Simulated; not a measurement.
## Geometry relaxation, with input and output: HfTi26O27 (part 1 of 4)

System: HfTi26O27 (defect cell, 54 atoms in the cell).
Method: DFT PBE, scalar-relativistic, plane waves, PAW, spin-polarised.

The structure derives from a Materials Project entry.

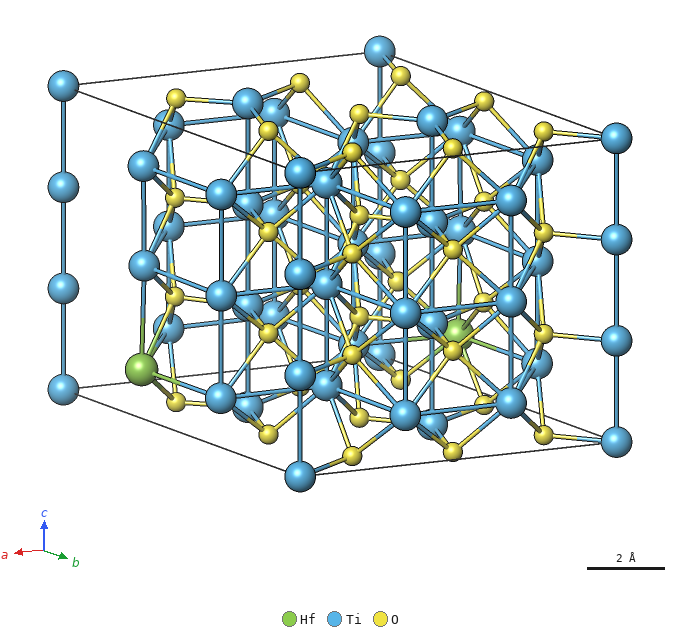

The structure as given in the input (ball-and-stick view of the cell of the calculation, seen at an oblique angle). An atom can appear more than once, as a periodic image.

## The input
```yaml
crystal:
  lattice:
    - [7.483632, 4.320677, 0.0]
    - [-7.483632, 4.320677, 0.0]
    - [0.0, 0.0, 8.61994]
  atoms:
    - { symbol: Hf, position: [0.0067653013, 0.3390463796, 0.1639855048], spin: 0.5 }
    - { symbol: Ti, position: [-0.0079683594, 0.3307296644, 0.5019940398] }
    - { symbol: Ti, position: [-0.0057128995, 0.3302743452, 0.8301897383] }
    - { symbol: Ti, position: [0.333333, 0.0, 0.166667] }
    - { symbol: Ti, position: [0.333333, 0.0, 0.5] }
    - { symbol: Ti, position: [0.333333, 0.0, 0.833333] }
    - { symbol: Ti, position: [0.666667, 0.666667, 0.166667] }
    - { symbol: Ti, position: [0.666667, 0.666667, 0.5] }
    - { symbol: Ti, position: [0.666667, 0.666667, 0.833333] }
    - { symbol: Ti, position: [0.0002539308, 0.6646615031, 0.1622624435] }
    - { symbol: Ti, position: [0.0, 0.666667, 0.5] }
    - { symbol: Ti, position: [0.0, 0.666667, 0.833333] }
    - { symbol: Ti, position: [0.3285845694, 0.3300014883, 0.166954421] }
    - { symbol: Ti, position: [0.333333, 0.333333, 0.5] }
    - { symbol: Ti, position: [0.333333, 0.333333, 0.833333] }
    - { symbol: Ti, position: [0.6672424824, -0.0004571995, 0.1638530721] }
    - { symbol: Ti, position: [0.666667, 0.0, 0.5] }
    - { symbol: Ti, position: [0.666667, 0.0, 0.833333] }
    - { symbol: Ti, position: [0.0, 0.0, 0.0] }
    - { symbol: Ti, position: [0.0, 0.0, 0.333333] }
    - { symbol: Ti, position: [0.0, 0.0, 0.666667] }
    - { symbol: Ti, position: [0.333333, 0.666667, 0.0] }
    - { symbol: Ti, position: [0.333333, 0.666667, 0.333333] }
    - { symbol: Ti, position: [0.333333, 0.666667, 0.666667] }
    - { symbol: Ti, position: [0.666667, 0.333333, 0.0] }
    - { symbol: Ti, position: [0.666667, 0.333333, 0.333333] }
    - { symbol: Ti, position: [0.666667, 0.333333, 0.666667] }
    - { symbol: O, position: [0.0766444824, 0.5434222598, -4.88669e-05], spin: 0.5 }
    - { symbol: O, position: [0.070496519, 0.5325146401, 0.334003777], spin: 0.5 }
    - { symbol: O, position: [0.070373, 0.535186, 0.666667] }
    - { symbol: O, position: [0.403706, 0.201853, 0.0] }
    - { symbol: O, position: [0.403706, 0.201853, 0.333333] }
    - { symbol: O, position: [0.403706, 0.201853, 0.666667] }
    - { symbol: O, position: [0.737039, 0.86852, 0.0] }
    - { symbol: O, position: [0.737039, 0.86852, 0.333333] }
    - { symbol: O, position: [0.737039, 0.86852, 0.666667] }
    - { symbol: O, position: [0.13148, 0.86852, 0.0] }
    - { symbol: O, position: [0.13148, 0.86852, 0.333333] }
    - { symbol: O, position: [0.13148, 0.86852, 0.666667] }
    - { symbol: O, position: [0.464814, 0.535186, 0.0] }
    - { symbol: O, position: [0.464814, 0.535186, 0.333333] }
    - { symbol: O, position: [0.464814, 0.535186, 0.666667] }
    - { symbol: O, position: [0.794560594, 0.2019941406, -0.006558507], spin: 0.5 }
    - { symbol: O, position: [0.7974287399, 0.200015185, 0.3405966847], spin: 0.5 }
    - { symbol: O, position: [0.798147, 0.201853, 0.666667] }
    - { symbol: O, position: [0.1293415991, 0.2615664496, 0.008587135], spin: 0.5 }
    - { symbol: O, position: [0.1400227699, 0.2630110321, 0.3337622282], spin: 0.5 }
    - { symbol: O, position: [0.13148, 0.262961, 0.666667] }
    - { symbol: O, position: [0.464814, 0.929627, 0.0] }
    - { symbol: O, position: [0.464814, 0.929627, 0.333333] }
    - { symbol: O, position: [0.464814, 0.929627, 0.666667] }
    - { symbol: O, position: [0.798147, 0.596294, 0.0] }
    - { symbol: O, position: [0.798147, 0.596294, 0.333333] }
    - { symbol: O, position: [0.798147, 0.596294, 0.666667] }
magnetization:
  spin_polarized: true
basis:
  ecutwfc: 420
  fft_grid_basis: typed
kpoints:
  mp_grid: { grid: [3, 3, 2] }
hamiltonian:
  xc: pbe
  pseudopotentials: { kind: paw }
scf:
  occupations: { method: gaussian, width: 0.05 }
output:
  forces: true
  stress: false
  eigenvalues: false
  bader: false
  write_density: false
  volumetric_format: npy
  populations: true
relax:
  adjacent_minimum: "off"
  max_steps: 30
  f_tol: 0.05
```

Run as:
```bash
dft run input.yaml --threads 8 --pin off --max-ram 16384MiB --backend cpu --events-out ev --progress --plain --runs-dir out
```

## Log
```
settings of this run that can trade accuracy for cost: output.eigenvalues: false. Do not mix this run's numbers with those of runs without the same settings; the input reference describes each key
Engine: dft, aarch64-unknown-linux-gnu
Pseudopotentials: kind: paw
Pseudopotential: Hf, paw, valence charge 26, recommended cutoff 420 eV (normal), Hf.paw
Pseudopotential: Ti, paw, valence charge 12, recommended cutoff 420 eV (normal), Ti.paw
Pseudopotential: O, paw, valence charge 6, recommended cutoff 420 eV (normal), O.paw
Functional definition: PBE
  parameter kappa = 0.804
  parameter beta = 0.06672455060314922
  exchange = pbe_x(kappa = kappa, mu = beta*pi^2/3)
  correlation = pbe_c(beta = beta)
Crystal: 54 atoms, lattice volume = 557.440 Å³
Basis set: ecut = 420 eV, 10907 PW (Γ), exchange–correlation on 120×120×120 points (8 copies of the dense FFT grid, shifted against one another)
Bands: 306, of which v1, the nominal top of the filled ones, is band 250 counted from 1 (249 counted from 0)
Symmetry: 1 space group operations
Space group: P1 (ITA 1), of the structure as read, at distance tolerance 8.2e-5 Å
Magnetic group: BNS 1.1 (UNI 1), of the structure as read, at distance tolerance 8.2e-5 Å
k-points: 10 of 18 (time reversal used)
Non-local potential: Hf, projectors of the file, l = 0: 3, l = 1: 2, l = 2: 2, l = 3: 3
Non-local potential: Ti, projectors of the file, l = 0: 3, l = 1: 2, l = 2: 3, l = 3: 1
Non-local potential: O, projectors of the file, l = 0: 2, l = 1: 2, l = 2: 1
PAW form: soft (Blöchl's): semilocal exchange-correlation on the pseudo side does not see the compensation charge
PAW one-centre angular grid: Hf, 590 points (default); XC on 64 Gauss nodes
PAW one-centre angular grid: Ti, 590 points (default); XC on 64 Gauss nodes
PAW one-centre angular grid: O, 110 points (default); XC on 64 Gauss nodes
Initial density: superposition of atomic densities (chi_scale 0.1, normalization cell, long waves kept (reshape's long-wave potential 0.32 eV rms))
Starting moments: Σ|m| = 3.5 μB on 7 of 54 sites
Initial wavefunctions: pseudopotential atomic-orbital guess
Functional: x = pbe(κ = 0.804, μ = 0.2195149727645171), c = pbe(β = 0.06672455060314922)
SCF iter   1: F=—  HF=-96109.508535 eV  |F-HF|=—  |Δ(HF+E_count)|=         —  Δρ=6.60e-2 (↑6.60e-2 ↓6.05e-2)  dr2=1.61e2  dr2_m=8.62e-1  M=0.146 μB ∫|m|=0.949 μB  β_m=0.30  ethr=3.10e-3  ⟨swp⟩=5.1  Hψ=20598  notcnv=0
Mixer restart at iter 1: flushing history
preconditioner: auto → Kerker (q_TF=auto, 2.679 Å⁻¹)  [metal: Δε(μ)=0.017 eV  Ē_g=9.581 eV  σ=0.050 eV  W_gap=0.19  n_scr=198 (ndim 8)  ℏωp=26.5 eV  f_vac=0.000  D(μ)=11.91/eV (n_scr^D=70)]
spin=Collinear: Kerker preconditioning applied to the charge; magnetization (m = ρ↑ − ρ↓) channel mixes plain (no charge-response kernel on spin).
SCF iter   2: F=—  HF=-96095.583645 eV  |F-HF|=—  |Δ(HF+E_count)|=    1.39e1  Δρ=2.83e-2 (↑2.83e-2 ↓2.73e-2)  dr2=2.43e1  dr2_m=5.19e-1  M=0.112 μB ∫|m|=0.661 μB  β_m=0.32  ethr=3.10e-3  ⟨swp⟩=3.0  Hψ=11947  notcnv=0  defer=950
SCF iter   3: F=—  HF=-96098.692171 eV  |F-HF|=—  |Δ(HF+E_count)|=    3.11e0  Δρ=1.85e-2 (↑1.64e-2 ↓1.85e-2)  dr2=1.57e1  dr2_m=2.77e-1  M=0.067 μB ∫|m|=0.497 μB  β_m=0.47  ethr=3.10e-3  ⟨swp⟩=2.9  Hψ=8467  notcnv=0  defer=868
SCF iter   4: F=—  HF=-96103.807045 eV  |F-HF|=—  |Δ(HF+E_count)|=    5.11e0  Δρ=9.89e-3 (↑8.56e-3 ↓9.89e-3)  dr2=5.81e0  dr2_m=3.99e-2  M=0.009 μB ∫|m|=0.237 μB  β_m=0.51  ethr=3.10e-3  ⟨swp⟩=2.5  Hψ=8548  notcnv=0  defer=868
SCF iter   5: F=—  HF=-96103.702516 eV  |F-HF|=—  |Δ(HF+E_count)|=   1.05e-1  Δρ=6.25e-3 (↑6.25e-3 ↓6.01e-3)  dr2=1.47e0  dr2_m=8.23e-4  M=-0.022 μB ∫|m|=0.067 μB  β_m=0.51  ethr=1.16e-3  ⟨swp⟩=3.5  Hψ=12594  notcnv=0  defer=834
SCF iter   6: F=—  HF=-96103.920661 eV  |F-HF|=—  |Δ(HF+E_count)|=   2.18e-1  Δρ=3.57e-3 (↑3.57e-3 ↓3.42e-3)  dr2=5.46e-1  dr2_m=4.01e-4  M=-0.015 μB ∫|m|=0.044 μB  β_m=0.58  ethr=2.94e-4  ⟨swp⟩=2.5  Hψ=6982  notcnv=0  defer=834
SCF iter   7: F=—  HF=-96104.054308 eV  |F-HF|=—  |Δ(HF+E_count)|=         —  Δρ=1.53e-3 (↑1.53e-3 ↓1.51e-3)  dr2=1.89e-1  dr2_m=1.69e-5  M=-0.006 μB ∫|m|=0.022 μB  β_m=0.58  ethr=1.09e-4  ⟨swp⟩=2.0  Hψ=8788  notcnv=0  defer=834
Mixer restart at iter 7: flushing history
SCF iter   8: F=—  HF=-96104.041324 eV  |F-HF|=—  |Δ(HF+E_count)|=   1.30e-2  Δρ=1.45e-3 (↑1.45e-3 ↓1.45e-3)  dr2=8.39e-2  dr2_m=7.02e-6  M=-0.004 μB ∫|m|=0.016 μB  β_m=0.53  ethr=3.77e-5  ⟨swp⟩=2.0  Hψ=8706  notcnv=0  defer=834
SCF iter   9: F=—  HF=-96104.034577 eV  |F-HF|=—  |Δ(HF+E_count)|=   6.75e-3  Δρ=8.61e-4 (↑8.61e-4 ↓8.52e-4)  dr2=5.02e-2  dr2_m=4.04e-6  M=-0.003 μB ∫|m|=0.013 μB  β_m=0.55  ethr=1.68e-5  ⟨swp⟩=2.0  Hψ=6946  notcnv=0  defer=834
SCF iter  10: F=—  HF=-96104.031991 eV  |F-HF|=—  |Δ(HF+E_count)|=   2.59e-3  Δρ=5.53e-4 (↑5.53e-4 ↓5.46e-4)  dr2=2.60e-2  dr2_m=7.74e-7  M=-0.002 μB ∫|m|=0.007 μB  β_m=0.47  ethr=1.00e-5  ⟨swp⟩=2.0  Hψ=11156  notcnv=0  defer=834
SCF iter  11: F=—  HF=-96104.029378 eV  |F-HF|=—  |Δ(HF+E_count)|=   2.61e-3  Δρ=1.68e-4 (↑1.67e-4 ↓1.68e-4)  dr2=1.95e-3  dr2_m=1.60e-7  M=-0.000 μB ∫|m|=0.003 μB  β_m=0.52  ethr=5.21e-6  ⟨swp⟩=2.0  Hψ=8426  notcnv=0  defer=834
SCF iter  12: F=—  HF=-96104.029098 eV  |F-HF|=—  |Δ(HF+E_count)|=   2.80e-4  Δρ=1.04e-4 (↑1.04e-4 ↓1.02e-4)  dr2=7.36e-4  dr2_m=1.07e-7  M=-0.000 μB ∫|m|=0.002 μB  β_m=0.53  ethr=3.91e-7  ⟨swp⟩=2.1  Hψ=8131  notcnv=0  defer=834
SCF iter  13: F=—  HF=-96104.029047 eV  |F-HF|=—  |Δ(HF+E_count)|=   5.12e-5  Δρ=4.47e-5 (↑4.42e-5 ↓4.47e-5)  dr2=1.09e-4  dr2_m=3.58e-8  M=-0.000 μB ∫|m|=0.001 μB  β_m=0.52  ethr=1.47e-7  ⟨swp⟩=2.0  Hψ=11128  notcnv=0  defer=834
SCF iter  14: F=-96104.029058 eV  HF=-96104.029071 eV  |F-HF|=1.31e-5  |Δ(HF+E_count)|=   2.35e-5  Δρ=2.43e-5 (↑2.42e-5 ↓2.43e-5)  dr2=2.51e-5  dr2_m=1.17e-8  M=-0.000 μB ∫|m|=0.001 μB  ethr=1.25e-8  ⟨swp⟩=1.3  Hψ=17338  notcnv=0
WARN: the starting moments were not kept: the SCF closed with an absolute magnetisation of 5.3e-4 μB, where they sum to 3.5 μB in size (7 sites). That is at most 0.1 of that sum. Measured as dr2_m measures the in/out step, that magnetisation stands 6.0e-9 eV from none, at or under the dr2_threshold of 6.3e-5 eV: it is no larger than a step whose dr2_m would equal this threshold. The system may hold no moment; this SCF shows only that its start led to no more than that. To try another start: raise the starting moments (crystal.atoms[].spin, magnetization.per_species, magnetization.initial_magnetization, or on a non-collinear deck that types none of these the spinor_matrix: blocks that start its atoms; where the total moment is fixed, keep their sum and leave initial_magnetization as it is; typed ones take the place of any that the run laid by itself, positive ones on a crystal's lanthanoids without a Hubbard term where scf.initial_density.shell_occupations: [] is typed) or, if the notice of its spin-set hold's release reads "site moments contracting" or "site moments show no strong build", lengthen the hold (scf.mixing.spin_hold: { on: { confirm: 4 } }). Each may lead to a state that holds a moment. A second SCF, from the converged charge density, with the starting moments and any scf.initial_density.shell_occupations laid on it anew, would have followed, and was not run: the deck does not ask for one (magnetization.retry_lost_moments is false, the default). To let it run, set magnetization.retry_lost_moments: true and run the deck again, where that key's refused combinations let it; where memory then withholds it, that run's warning says so.
SCF 1 converged in 14 iterations: F = -96104.029058 eV  dr2 = 2.51e-5
  greatest PAW one-centre occupation: 0.999 electrons in one spin orbital (limit 2), on the Ti atom at site 13 (counted from 0), in its partial waves of l = 0
relax step   1: F+E_penalty+E_count = -96104.02905769 eV  Δ(F+E_penalty+E_count) = +0.000e0 eV  max|allowed force component| = 2.097e0 eV/Å  Δτ_max = 0.0000 Å  (14 SCF iters, dr2 threshold 6.25e-5 eV, accepted)
Initial density: handed on by an earlier stage of this run
Starting moments: Σ|m| = 3.5 μB on 7 of 54 sites; this step starts from the density that it was given
Initial wavefunctions: those handed on with the density
iter 1 solved again at ethr=1.10e-4 eV; its pass at ethr=3.10e-3 eV (dr2=5.52e-1 eV) is discarded
SCF iter   1: F=—  HF=-96104.422838 eV  |F-HF|=—  |Δ(HF+E_count)|=         —  Δρ=3.62e-3 (↑3.26e-3 ↓3.62e-3)  dr2=5.45e-1  dr2_m=7.59e-3  M=-0.000 μB ∫|m|=0.030 μB  β_m=0.30  ethr=1.10e-4  ⟨swp⟩=1.1  Hψ=15743  notcnv=0  defer=828
preconditioner: auto → Kerker (q_TF=auto, 2.679 Å⁻¹)  [metal: Δε(μ)=0.047 eV  Ē_g=10.152 eV  σ=0.050 eV  W_gap=0.41  n_scr=198 (ndim 8)  ℏωp=26.5 eV  f_vac=0.000  D(μ)=11.48/eV (n_scr^D=70)]
spin=Collinear: Kerker preconditioning applied to the charge; magnetization (m = ρ↑ − ρ↓) channel mixes plain (no charge-response kernel on spin).
SCF iter   2: F=—  HF=-96104.411592 eV  |F-HF|=—  |Δ(HF+E_count)|=   1.12e-2  Δρ=2.23e-3 (↑1.95e-3 ↓2.23e-3)  dr2=1.72e-1  dr2_m=4.09e-3  M=-0.000 μB ∫|m|=0.023 μB  β_m=0.41  ethr=1.09e-4  ⟨swp⟩=2.0  Hψ=6388  notcnv=0  defer=828
SCF iter   3: F=—  HF=-96104.411601 eV  |F-HF|=—  |Δ(HF+E_count)|=   9.26e-6  Δρ=1.20e-3 (↑1.12e-3 ↓1.20e-3)  dr2=8.94e-2  dr2_m=1.02e-3  M=-0.000 μB ∫|m|=0.012 μB  β_m=0.46  ethr=3.44e-5  ⟨swp⟩=2.0  Hψ=9277  notcnv=0  defer=828
SCF iter   4: F=—  HF=-96104.401963 eV  |F-HF|=—  |Δ(HF+E_count)|=   9.64e-3  Δρ=4.90e-4 (↑4.87e-4 ↓4.90e-4)  dr2=1.74e-2  dr2_m=1.96e-6  M=-0.000 μB ∫|m|=0.001 μB  β_m=0.52  ethr=1.79e-5  ⟨swp⟩=2.0  Hψ=9125  notcnv=0  defer=828
SCF iter   5: F=—  HF=-96104.399084 eV  |F-HF|=—  |Δ(HF+E_count)|=   2.88e-3  Δρ=3.91e-4 (↑3.62e-4 ↓3.91e-4)  dr2=6.28e-3  dr2_m=3.05e-5  M=-0.000 μB ∫|m|=0.003 μB  β_m=0.56  ethr=3.48e-6  ⟨swp⟩=2.0  Hψ=7842  notcnv=0  defer=828
SCF iter   6: F=—  HF=-96104.398927 eV  |F-HF|=—  |Δ(HF+E_count)|=   1.57e-4  Δρ=2.00e-4 (↑1.92e-4 ↓2.00e-4)  dr2=1.54e-3  dr2_m=1.51e-5  M=-0.000 μB ∫|m|=0.002 μB  β_m=0.56  ethr=1.26e-6  ⟨swp⟩=2.0  Hψ=7824  notcnv=0  defer=828
SCF iter   7: F=—  HF=-96104.399338 eV  |F-HF|=—  |Δ(HF+E_count)|=   4.12e-4  Δρ=1.15e-4 (↑1.15e-4 ↓1.12e-4)  dr2=5.64e-4  dr2_m=2.64e-6  M=-0.000 μB ∫|m|=0.001 μB  β_m=0.55  ethr=3.08e-7  ⟨swp⟩=2.0  Hψ=8816  notcnv=0  defer=828
SCF iter   8: F=—  HF=-96104.399447 eV  |F-HF|=—  |Δ(HF+E_count)|=   1.09e-4  Δρ=5.56e-5 (↑5.56e-5 ↓5.43e-5)  dr2=1.20e-4  dr2_m=1.89e-7  M=-0.000 μB ∫|m|=0.000 μB  β_m=0.66  ethr=1.13e-7  ⟨swp⟩=2.0  Hψ=6800  notcnv=0  defer=828
SCF iter   9: F=—  HF=-96104.399454 eV  |F-HF|=—  |Δ(HF+E_count)|=   6.73e-6  Δρ=5.09e-5 (↑5.09e-5 ↓5.08e-5)  dr2=1.09e-4  dr2_m=7.99e-9  M=-0.000 μB ∫|m|=0.000 μB  β_m=0.54  ethr=2.40e-8  ⟨swp⟩=2.0  Hψ=9032  notcnv=0  defer=828
SCF iter  10: F=-96104.399436 eV  HF=-96104.399445 eV  |F-HF|=8.98e-6  |Δ(HF+E_count)|=   8.88e-6  Δρ=1.41e-5 (↑1.41e-5 ↓1.36e-5)  dr2=1.14e-5  dr2_m=2.41e-8  M=-0.000 μB ∫|m|=0.000 μB  ethr=2.00e-8  ⟨swp⟩=2.0  Hψ=13414  notcnv=0
the starting moments were not kept: the SCF closed with an absolute magnetisation of 1.1e-4 μB, where they sum to 3.5 μB in size (7 sites). That is at most 0.1 of that sum. Measured as dr2_m measures the in/out step, that magnetisation stands 5.2e-10 eV from none, at or under the dr2_threshold of 1.0e-4 eV: it is no larger than a step whose dr2_m would equal this threshold.
SCF 2 converged in 10 iterations: F = -96104.399436 eV  dr2 = 1.14e-5
relax step   2: F+E_penalty+E_count = -96104.39943591 eV  Δ(F+E_penalty+E_count) = -3.704e-1 eV  max|allowed force component| = 9.369e-1 eV/Å  Δτ_max = 0.0581 Å  (10 SCF iters, dr2 threshold 1.00e-4 eV, accepted)
```

Timing: the run behind this (54 atoms in its input) needed 7.8 min of wall time on 8 threads of Arm Neoverse V1, with a peak memory of 7 GiB. The host was shared, and the program was a development build.
